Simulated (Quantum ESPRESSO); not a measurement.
# The band structure of MgF₂

Sellaite (MgF₂) in the tetragonal space group P4₂/mnm, a = 4.625 Å and c = 3.052 Å. The bands below were calculated in Quantum ESPRESSO with the PBE functional (a plane-wave cutoff of 1034 eV). Dots are the computed points. Zero is the top of the valence band.

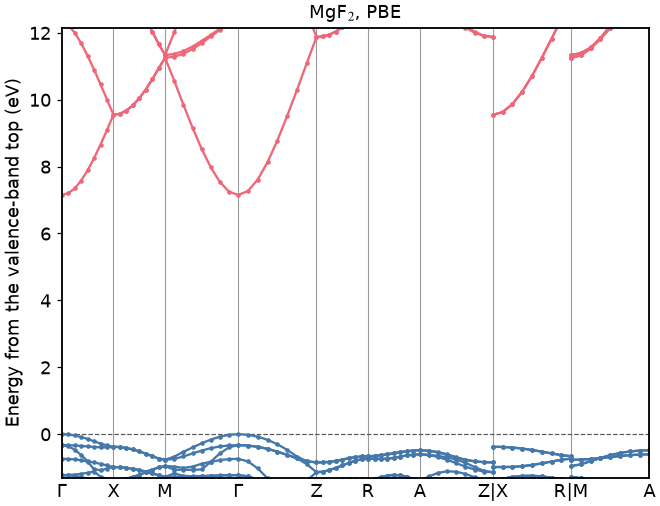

Both band edges lie at Γ on this path. The gap is 7.15 eV and direct on this path, to within 0.01 eV. Gaps from PBE tend to fall short of measured ones, often by a third or more.

Measured cost of this study's runs, whether or not they are used above (Quantum ESPRESSO's pw.x, PBE, MgF2, 6 atoms, cutoff 76 Ry), all on 4 MPI ranks of Arm Neoverse V1, shared host:

| run | k-mesh | wall time |
| --- | --- | --- |
| SCF | 4×4×6 | 18 s |
| bands at fixed density | – | 11 s |

Each time is that of one step. Some steps read the files of earlier runs, which need not all be listed here.

[This study's Quantum ESPRESSO runs used version 7.5.]
